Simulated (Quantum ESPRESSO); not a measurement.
# Fields calculation of Si$_{3}$S (part 1 of 2)

System: Si$_{3}$S (P-6m2, 4 atoms in the cell).
Method: Kohn-Sham DFT of a periodic cell, vdW-DF2, PseudoDojo 0.5 SR PBE stringent, no spin polarisation (Quantum ESPRESSO 7.5).

The structure was made by swapping elements on the sites of another compound; it need not be a known phase.

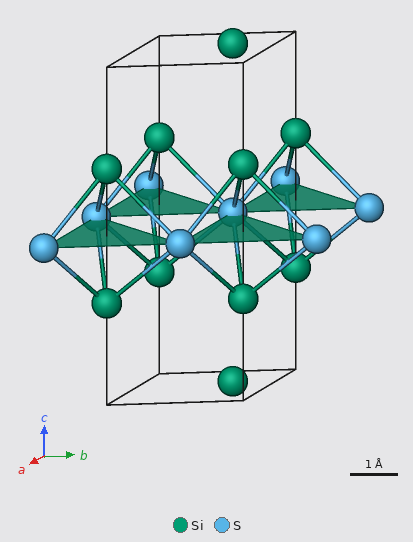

*The input geometry (polyhedral view of the cell of the calculation, seen slightly off an axis; polyhedra are completed across the faces of the cell). An atom can appear more than once, as a periodic image.*

### The input
```
&CONTROL
  calculation = 'scf'
  prefix = 'pwscf'
  outdir = './tmp'
  pseudo_dir = './pseudo'
  tprnfor = .true.
  tstress = .true.
  disk_io = 'low'
/
&SYSTEM
  ibrav = 0
  A = 2.94485433
  nat = 4
  ntyp = 2
  ecutwfc = 90
  nbnd = 15
  input_dft = 'vdw-df2'
  occupations = 'tetrahedra'
  nosym = .true.
/
&ELECTRONS
  conv_thr = 8d-10
  electron_maxstep = 120
  mixing_beta = 0.5
  startingwfc = 'atomic'
/
ATOMIC_SPECIES
Si    28.0850 Si.upf
S     32.0600 S.upf
CELL_PARAMETERS alat
   1.0000000000    0.0000000000    0.0000000000
  -0.5000000017    0.8660254037    0.0000000000
   0.0000000000    0.0000000000    2.5327419676
ATOMIC_POSITIONS alat
Si     0.0000000000    0.0000000000    1.7700833648
Si     0.0000000000    0.0000000000    0.7626586028
Si    -0.0000000061    0.5773502720    0.0000000000
S     -0.0000000061    0.5773502720    1.2663709838
K_POINTS automatic
10 10 4 0 0 0
```

### File pp_density.in
```
&INPUTPP
  prefix = 'pwscf'
  outdir = './tmp'
  filplot = 'density.dat'
  plot_num = 0
/
&PLOT
  nfile = 1
  filepp(1) = 'density.dat'
  iflag = 3
  output_format = 6
  fileout = 'density.cube'
/
```

### File pp_potential.in
```
&INPUTPP
  prefix = 'pwscf'
  outdir = './tmp'
  filplot = 'potential.dat'
  plot_num = 11
/
&PLOT
  nfile = 1
  filepp(1) = 'potential.dat'
  iflag = 3
  output_format = 6
  fileout = 'potential.cube'
/
```

### File pp_elf.in
```
&INPUTPP
  prefix = 'pwscf'
  outdir = './tmp'
  filplot = 'elf.dat'
  plot_num = 8
/
&PLOT
  nfile = 1
  filepp(1) = 'elf.dat'
  iflag = 3
  output_format = 6
  fileout = 'elf.cube'
/
```

### File pp_potential_ks.in
```
&INPUTPP
  prefix = 'pwscf'
  outdir = './tmp'
  filplot = 'potential_ks.dat'
  plot_num = 1
/
&PLOT
  nfile = 1
  filepp(1) = 'potential_ks.dat'
  iflag = 3
  output_format = 6
  fileout = 'potential_ks.cube'
/
```

Launched with:
```bash
OMP_NUM_THREADS=1 pw.x -in pw.in > pw.out
OMP_NUM_THREADS=1 pp.x -in pp_density.in > pp_density.out
OMP_NUM_THREADS=1 pp.x -in pp_potential.in > pp_potential.out
OMP_NUM_THREADS=1 pp.x -in pp_elf.in > pp_elf.out
OMP_NUM_THREADS=1 pp.x -in pp_potential_ks.in > pp_potential_ks.out
```

### The program's output
```
This program is part of the open-source Quantum ESPRESSO suite
     for quantum simulation of materials; please cite
         "P. Giannozzi et al., J. Phys.:Condens. Matter 21 395502 (2009);
         "P. Giannozzi et al., J. Phys.:Condens. Matter 29 465901 (2017);
         "P. Giannozzi et al., J. Chem. Phys. 152 154105 (2020);
          URL
     in publications or presentations arising from this work. More details at

     Message from routine iosys:
     BEWARE:  force calculation with tetrahedra (not recommanded)
     Message from routine iosys:
     BEWARE: stress calculation with tetrahedra (not recommanded)

     IMPORTANT: XC functional enforced from input :
     Exchange-correlation= VDW-DF2
                           (   1   4  13   0   2   0   0)
     Any further DFT definition will be discarded
     Please, verify this is what you really want

     G-vector sticks info
     --------------------
     sticks:   dense  smooth     PW     G-vecs:    dense   smooth      PW
     Sum         769     769    241                43525    43525    7727

     Using Slab Decomposition

     bravais-lattice index     =            0
     lattice parameter (alat)  =       5.5650  a.u.
     unit-cell volume          =     378.0155 (a.u.)^3
     number of atoms/cell      =            4
     number of atomic types    =            2
     number of electrons       =        18.00
     number of Kohn-Sham states=           15
     kinetic-energy cutoff     =      90.0000  Ry
     charge density cutoff     =     360.0000  Ry
     scf convergence threshold =      8.0E-10
     mixing beta               =       0.5000
     number of iterations used =            8  plain     mixing
     Exchange-correlation= VDW-DF2
                           (   1   4  13   0   2   0   0)

     celldm(1)=   5.564968  celldm(2)=   0.000000  celldm(3)=   0.000000
     celldm(4)=   0.000000  celldm(5)=   0.000000  celldm(6)=   0.000000

     crystal axes: (cart. coord. in units of alat)
               a(1) = (   1.000000   0.000000   0.000000 )
               a(2) = (  -0.500000   0.866025   0.000000 )
               a(3) = (   0.000000   0.000000   2.532742 )

     reciprocal axes: (cart. coord. in units 2 pi/alat)
               b(1) = (  1.000000  0.577350 -0.000000 )
               b(2) = (  0.000000  1.154701  0.000000 )
               b(3) = (  0.000000 -0.000000  0.394829 )

     PseudoPot. # 1 for Si read from file:
     Si.upf
     Pseudo is Norm-conserving + core correction, Zval =  4.0
     Generated using ONCVPSP code by D. R. Hamann
     Using radial grid of 1510 points,  6 beta functions with:
                l(1) =   0
                l(2) =   0
                l(3) =   1
                l(4) =   1
                l(5) =   2
                l(6) =   2

     PseudoPot. # 2 for S  read from file:
     S.upf
     Pseudo is Norm-conserving + core correction, Zval =  6.0
     Generated using ONCVPSP code by D. R. Hamann
     Using radial grid of 1148 points,  6 beta functions with:
                l(1) =   0
                l(2) =   0
                l(3) =   1
                l(4) =   1
                l(5) =   2
                l(6) =   2

     atomic species   valence    mass     pseudopotential
     Si                4.00    28.08500     Si( 1.00)
     S                 6.00    32.06000     S ( 1.00)

     No symmetry found

   Cartesian axes

     site n.     atom                  positions (alat units)
         1        Si     tau(   1) = (   0.0000000   0.0000000   1.7700834  )
         2        Si     tau(   2) = (   0.0000000   0.0000000   0.7626586  )
         3        Si     tau(   3) = (  -0.0000000   0.5773503   0.0000000  )
         4        S      tau(   4) = (  -0.0000000   0.5773503   1.2663710  )

     number of k points=   204 (tetrahedron method)

     Number of k-points >= 100: set verbosity='high' to print them.

     Dense  grid:    43525 G-vectors     FFT dimensions: (  36,  36,  90)

     Initial potential from superposition of free atoms

     starting charge      17.9981, renormalised to      18.0000

     %%%%%%%%%%%%%%%%%%%%%%%%%%%%%%%%%%%%%%%%%%%%%%%%%%%%%%%%%%%%%%%%%%%%%%%%
     %                                                                      %
     % You are using vdW-DF, which was implemented by the Thonhauser group. %
     % Please cite the following two papers that made this development      %
     % possible and the two reviews that describe the various versions:     %
     %                                                                      %
     %   T. Thonhauser et al., PRL 115, 136402 (2015).                      %
     %   T. Thonhauser et al., PRB 76, 125112 (2007).                       %
     %   K. Berland et al., Rep. Prog. Phys. 78, 066501 (2015).             %
     %   D.C. Langreth et al., J. Phys.: Condens. Matter 21, 084203 (2009). %
     %                                                                      %
     % If you are calculating stress with vdW-DF, please also cite:         %
     %                                                                      %
     %   R. Sabatini et al., J. Phys.: Condens. Matter 24, 424209 (2012).   %
     %                                                                      %
     %%%%%%%%%%%%%%%%%%%%%%%%%%%%%%%%%%%%%%%%%%%%%%%%%%%%%%%%%%%%%%%%%%%%%%%%

     %%%%%%%%%%%%%%%%%%%%%%%%%%%%%%%%%%%%%%%%%%%%%%%%%%%%%%%%%%%%%%%%%%%%%%%%
     %                                                                      %
     %  vdW-DF NEWS:                                                        %
     %                                                                      %
     %  * vdW-DF3 is now available. DOI: 10.1021/acs.jctc.0c00471           %
     %    use with input_dft = 'vdW-DF3-opt1' or 'vdW-DF3-opt2'             %
     %                                                                      %
     %  * Unscreened and range-separated hybrid vdW-DF-cx functionals       %
     %    DOI: 10.1063/1.4986522 and 10.1088/1361-648X/ac2ad2               %
     %    use with input_dft = 'vdW-DF-cx0'    and 'vdW-DF-ahcx'            %
     %  * Unscreened and range-separated hybrid vdW-DF2-b86r functionals    %
     %    DOI: 10.1063/1.4986522 and DOI: 10.1103/PhysRevX.12.041003        %
     %    use with input_dft = 'vdW-DF2-br0' and 'vdW-DF2-ahbr'             %
     %                                                                      %
     %%%%%%%%%%%%%%%%%%%%%%%%%%%%%%%%%%%%%%%%%%%%%%%%%%%%%%%%%%%%%%%%%%%%%%%%

     Starting wfcs are   16 atomic wfcs

     Self-consistent Calculation

     iteration #  1     ecut=    90.00 Ry     beta= 0.50
     Davidson diagonalization with overlap
     ethr =  1.00E-02,  avg # of iterations =  5.4

     Threshold (ethr) on eigenvalues was too large:
     Diagonalizing with lowered threshold

     Davidson diagonalization with overlap
     ethr =  2.88E-04,  avg # of iterations =  4.9

     total energy              =     -47.39621180 Ry
     estimated scf accuracy    <       0.04893120 Ry

     iteration #  2     ecut=    90.00 Ry     beta= 0.50
     Davidson diagonalization with overlap
     ethr =  2.72E-04,  avg # of iterations =  3.4

     total energy              =     -47.38595225 Ry
     estimated scf accuracy    <       0.15481227 Ry

     iteration #  3     ecut=    90.00 Ry     beta= 0.50
     Davidson diagonalization with overlap
     ethr =  2.72E-04,  avg # of iterations =  2.3

     total energy              =     -47.41058452 Ry
     estimated scf accuracy    <       0.00979278 Ry

     iteration #  4     ecut=    90.00 Ry     beta= 0.50
     Davidson diagonalization with overlap
     ethr =  5.44E-05,  avg # of iterations =  1.6

     total energy              =     -47.41160198 Ry
     estimated scf accuracy    <       0.00044494 Ry

     iteration #  5     ecut=    90.00 Ry     beta= 0.50
     Davidson diagonalization with overlap
     ethr =  2.47E-06,  avg # of iterations =  6.2

     total energy              =     -47.41171801 Ry
     estimated scf accuracy    <       0.00006341 Ry

     iteration #  6     ecut=    90.00 Ry     beta= 0.50
     Davidson diagonalization with overlap
     ethr =  3.52E-07,  avg # of iterations =  2.2

     total energy              =     -47.41178561 Ry
     estimated scf accuracy    <       0.00001365 Ry

     iteration #  7     ecut=    90.00 Ry     beta= 0.50
     Davidson diagonalization with overlap
     ethr =  7.58E-08,  avg # of iterations =  2.0

     total energy              =     -47.41172182 Ry
     estimated scf accuracy    <       0.00000456 Ry

     iteration #  8     ecut=    90.00 Ry     beta= 0.50
     Davidson diagonalization with overlap
     ethr =  2.53E-08,  avg # of iterations =  1.9

     total energy              =     -47.41172331 Ry
     estimated scf accuracy    <       0.00000024 Ry

     iteration #  9     ecut=    90.00 Ry     beta= 0.50
     Davidson diagonalization with overlap
     ethr =  1.35E-09,  avg # of iterations =  2.8

     total energy              =     -47.41172217 Ry
     estimated scf accuracy    <       0.00000003 Ry

     iteration # 10     ecut=    90.00 Ry     beta= 0.50
     Davidson diagonalization with overlap
     ethr =  1.90E-10,  avg # of iterations =  3.3

     total energy              =     -47.41172220 Ry
     estimated scf accuracy    <          9.8E-09 Ry

     iteration # 11     ecut=    90.00 Ry     beta= 0.50
     Davidson diagonalization with overlap
     ethr =  5.44E-11,  avg # of iterations =  1.3

     End of self-consistent calculation

     Number of k-points >= 100: set verbosity='high' to print the bands.

     the Fermi energy is    11.8392 ev

!    total energy              =     -47.41172219 Ry
     estimated scf accuracy    <          4.3E-10 Ry

     The total energy is the sum of the following terms:
     one-electron contribution =       8.46882306 Ry
     hartree contribution      =       6.94632039 Ry
     xc contribution           =     -16.27015378 Ry
     ewald contribution        =     -46.55671186 Ry

     convergence has been achieved in  11 iterations

     Forces acting on atoms (cartesian axes, Ry/au):

     atom    1 type  1   force =    -0.00007588    0.00004381    0.17334210
     atom    2 type  1   force =     0.00003612   -0.00002085   -0.17331401
     atom    3 type  1   force =     0.00003520   -0.00002032    0.00000279
     atom    4 type  2   force =     0.00000457   -0.00000264   -0.00003088

     Total force =     0.245123     Total SCF correction =     0.000040

     Computing stress (Cartesian axis) and pressure

          total   stress  (Ry/bohr**3)                   (kbar)     P=      315.65
   0.00185700   0.00000196   0.00001304          273.17        0.29        1.92
   0.00000196   0.00185927  -0.00000753            0.29      273.51       -1.11
   0.00001304  -0.00000753   0.00272098            1.92       -1.11      400.27

=------------------------------------------------------------------------------=
   JOB DONE.
=------------------------------------------------------------------------------=
```

### File pp_density.out
```
This program is part of the open-source Quantum ESPRESSO suite
     for quantum simulation of materials; please cite
         "P. Giannozzi et al., J. Phys.:Condens. Matter 21 395502 (2009);
         "P. Giannozzi et al., J. Phys.:Condens. Matter 29 465901 (2017);
         "P. Giannozzi et al., J. Chem. Phys. 152 154105 (2020);
          URL
     in publications or presentations arising from this work. More details at

     ./tmp/pwscf.save/

     IMPORTANT: XC functional enforced from input :
     Exchange-correlation= VDW-DF2
                           (   1   4  13   0   2   0   0)
     Any further DFT definition will be discarded
     Please, verify this is what you really want

     G-vector sticks info
     --------------------
     sticks:   dense  smooth     PW     G-vecs:    dense   smooth      PW
     Sum         769     769    241                43525    43525    7727

     Using Slab Decomposition
```

Timing: the Quantum ESPRESSO run behind this (4 atoms in its input) needed 6.3 min on one thread of AMD EPYC 9R45 (Zen 5). The host was shared with other jobs.
